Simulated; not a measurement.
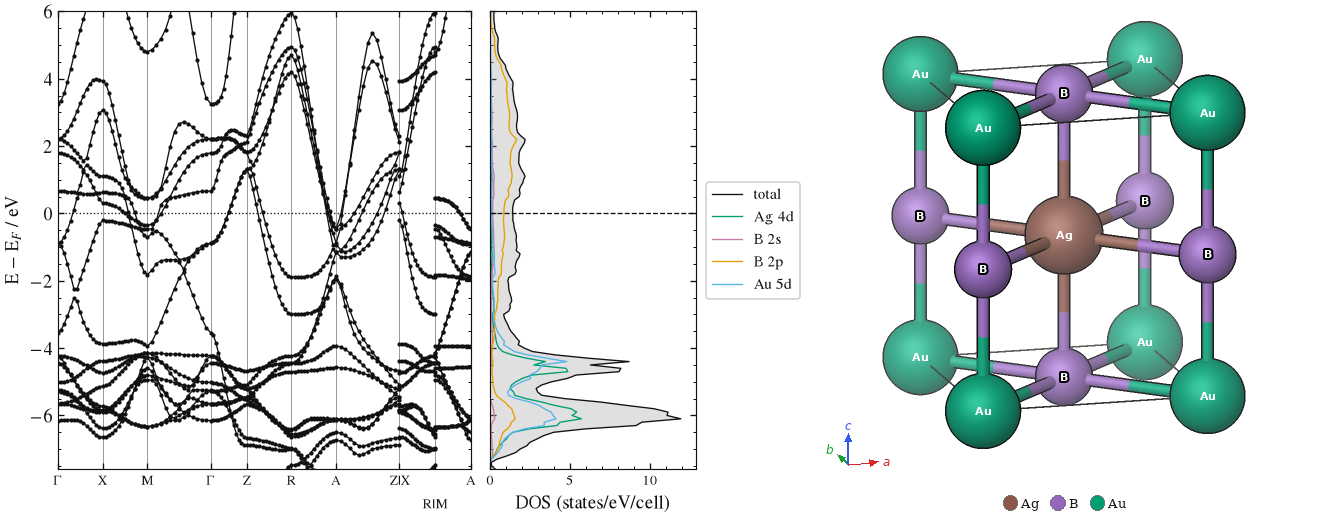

Band structure and density of states, beside the structure. Energies are counted from the Fermi level. The partial curves are projected on Löwdin-orthogonalised atomic shells.

System: AgB$_{2}$Au, space group P4/mmm (No. 123), 4 atoms in the cell.

```xyz
4
Lattice="3.5001 0.0000 0.0000 0.0000 3.5001 0.0000 0.0000 0.0000 4.3819" Properties=species:S:1:pos:R:3 pbc="T T T"
Ag    1.7500    1.7500    2.1909
B     0.0000    0.0000    2.1909
B     1.7500    1.7500    0.0000
Au    0.0000    0.0000    0.0000
```

DFT PBE, scalar-relativistic, plane waves, PAW, no spin polarisation, 14×14×10 k mesh, 420 eV cutoff, Gaussian smearing of 0.1 eV.

Does this material conduct, going by its bands?

Answer. A metal: 6 bands cross the Fermi level along this path.

What is the density of states at the Fermi level?

Answer. The density of states at the Fermi level is about 1.5 per eV and cell (mean within 0.25 eV), or 0.36 per atom.

Where is the tallest peak in the window, and which states make it?

Answer. The tallest peak in the window is at −6.1 eV; by projected weight it is Ag 4d (45 %), Au 5d (35 %) and B 2p (15 %).

The structure is an invented one, so it need not be a known or stable phase. Spin-orbit coupling is left out, which matters for Au.

Run time: the PBE single point behind this (4 atoms in its input) needed 63 s (wall time) on one thread of Arm Neoverse V1, with a peak memory of 0.6 GiB. Command: `dft run input.yaml --threads 1 --pin off --max-ram 2560MiB --backend cpu --events-out ev --progress --plain --runs-dir out`. The host was shared, and the program was a development build.
